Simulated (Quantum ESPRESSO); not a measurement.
# How the atoms sit in TiZnO₃

TiZnO₃, trigonal, space group R3̄ (No. 148), a = 5.079 Å and c = 13.835 Å. This is the relaxed structure, by vdW-DF in Quantum ESPRESSO.

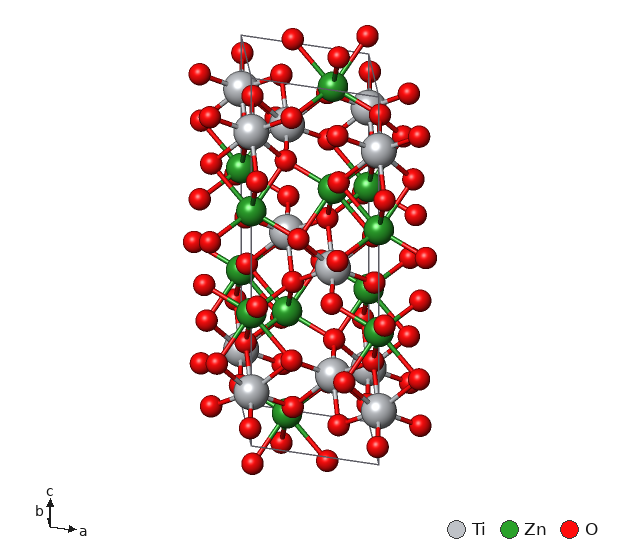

Thin lines mark the conventional cell. Atoms beyond the cell are drawn where they complete the neighbours of those inside.

## Questions

1. How many O atoms surround each Ti, and how far away?
2. How many O atoms surround each Zn, and how far away?
3. And seen from O: to which atoms is it bound?

## Answers

1. Six O, three at 1.87 Å and three at 2.08 Å.
2. Six O, three at 2.02 Å and three at 2.23 Å.
3. To two Ti and two Zn.

The structure is taken as given: this run doesn't tell whether it is the form that the compound takes at room conditions.

Measured cost: 15 min on 4 MPI ranks of Arm Neoverse V1, shared host (Quantum ESPRESSO's pw.x, cell relaxation, vdW-DF-cx, TiZnO3, 10 atoms, k-mesh 6×6×6, cutoff 612.3 eV).

[This study's Quantum ESPRESSO runs used version 7.5.]
